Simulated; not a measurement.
# Bi on the Zn site in ZnO: how the atoms around it move

Bi on the Zn site in ZnO, a crystal with space group P6₃mc: charge state −1, in a supercell of 72 atoms whose total spin moment was set to 2 μB. The atoms were relaxed with r²SCAN.

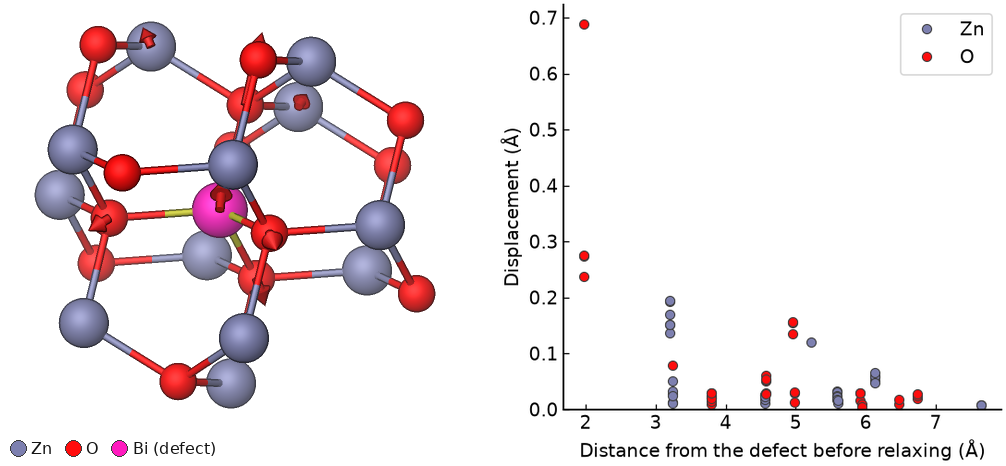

Left: the surroundings of the defect before relaxing, with arrows 2 times as long as the displacements. Right: how far each other atom moves.

The nearest neighbours of the Bi atom are four O. Their distance from it grows from 1.97 to 2.35 Å on average. They don't all do so alike: afterwards they lie between 2.26 and 2.48 Å away. Bi itself leaves the site's centre by 0.34 Å. The largest displacement of another atom is 0.69 Å; beyond 4.9 Å, half the shortest distance between a defect and its periodic image, no atom moves by more than 0.16 Å.

Run time: 15 min on 4 threads of Arm Neoverse V1, shared host (relaxation of atoms, r2SCAN, spin-polarised, Zn35BiO36, 72 atoms, charge -1, k-mesh 1×1×1, cutoff 500 eV).
